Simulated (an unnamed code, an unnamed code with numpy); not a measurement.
## Th3N4: pressure against V/V0, fitted and tested on a withheld row

System: Th3N4, 3 Th and 4 N in the cell, space group R-3m. Cell as run: a = 9.400, b = 9.400, c = 9.400 Å, angles 23.8, 23.8, 23.8°, 7 atoms. From the study “Th3N4: band edges against volume”.

Method: DFT PBEsol, scalar-relativistic, plane waves, PAW (unnamed code). Settings shared by all rows: cutoff 420 eV, 9×9×9 k-mesh, Gaussian occupations. A parabola through the 3 points from -4.0 to 3.5 GPa with the conduction minimum at F gives a gap of 1.31 eV and a slope of -16 meV/GPa at zero pressure. Semilocal functionals usually give gaps that are too small, and light masses that are too light along with them. Spin–orbit coupling is left out, which can shift and split bands of the heavier elements.

Results; the value marked ? is withheld:

| V/V0 | pressure (GPa) |
| --- | --- |
| 0.95 | 3.47 |
| 0.975 | -0.44 |
| 1 | -4.00 |
| 1.025 | ? |
| 1.05 | -9.81 |

Choose a law, fit it, and give the withheld pressure (V/V0 = 1.025).

**Law.** The bulk modulus is B = −dP/d ln V, and it changes with volume, so the pressure is fitted as a parabola in u = ln(V/1). In symbols, P = c0 + c1 u + c2 u², with pressure in GPa.

**Fit.** Least squares on 4 rows gives c0 = -3.9791, c1 = -132.179 and c2 = 258.131.

| V/V0 | u | computed | fit | computed − fit |
| --- | --- | --- | --- | --- |
| 0.95 | -0.051293 | 3.47 | 3.480 | -0.010 |
| 0.975 | -0.025318 | -0.44 | -0.467 | 0.027 |
| 1 | 0 | -4.00 | -3.979 | -0.021 |
| 1.05 | 0.04879 | -9.81 | -9.814 | 0.004 |

At V = 1, where u = 0, the slope gives B = −dP/d ln V = 132 GPa. The fit crosses zero pressure at u = -0.0285, V = 0.9719.

**Prediction.** At V/V0 = 1.025, u = 0.024693, so the law predicts -7.086 GPa. The computed value is -7.06 GPa, 0.026 above the prediction (0.4 % of it). The row lies between fitted rows, so this is an interpolation.

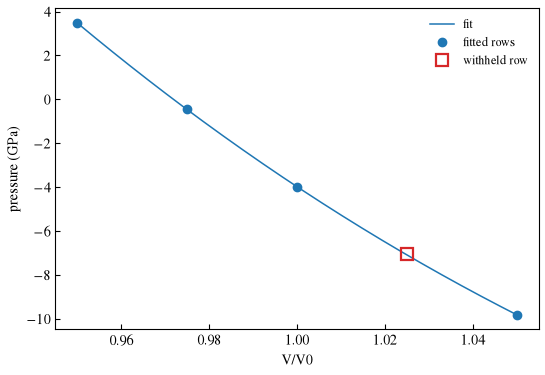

The rows, the fitted law and the withheld row.

Measured cost of this study's runs, whether or not they are used above (unnamed code, PBEsol, Th3N4, 7 atoms, cutoff 420 eV), all on 4 threads of AMD EPYC 9B45 (Zen 5), shared host:

| run | k-mesh | dense mesh | runs | wall time |
| --- | --- | --- | --- | --- |
| SCF | 6×6×6 | – | 1 | 0.99 s |
| relaxation of atoms | 9×9×9 | – | 1 | 13 s |
| SCF, dense-mesh levels and bands, from a saved state | 9×9×9 | 12×12×12 | 5 | 5.2 to 6.2 s each |
| SCF and states at listed k-points, from a saved state | 9×9×9 | – | 15 | 2 to 6.4 s each |
| cell relaxation | 9×9×9 | – | 4 | 17 to 24 s each |

Each time is that of one step. Some steps read the files of earlier runs, which need not all be listed here.

[Hosts, paths, dates, database ids (printed as entryN), source tags and the programs' standing remarks are cut or masked in the printed files.]
